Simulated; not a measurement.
# FeBiO₃: spin-wave dispersion

FeBiO₃, trigonal, space group R3̄m (No. 166), a = 5.569 Å and c = 6.893 Å. Magnons computed with LDA with a Hubbard term (U − J = 4.5 eV on Fe, a chosen value on which the result depends), from exchange couplings between the atomic moments.

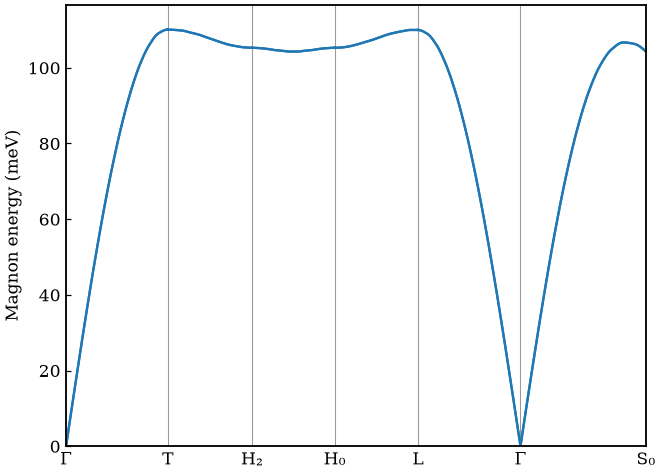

The order computed is antiferromagnetic, with moments of 3.77 μB on Fe. Of the magnetic orders that were compared for this material it has the lowest energy; the real crystal may still order differently. Two branches, one for each magnetic atom of the cell and coinciding, reach up to 110.1 meV, at T and L. From Γ towards T the energy starts out roughly in proportion to the wavevector, as it should in an antiferromagnet. The path runs in the Brillouin zone of the magnetic cell, which is smaller than that of the crystal. The calculation knows no magnetic anisotropy, which would open a small gap at Γ.

Cost of the run (SCF, exchange couplings and bands, from a saved state, LDA+U, spin-polarised, FeBiO3, 10 atoms, k-mesh 4×8×8, cutoff 420 eV): 7.7 min of wall time on 4 threads of Arm Neoverse V1, shared host. The earlier runs whose files it reads are not counted.
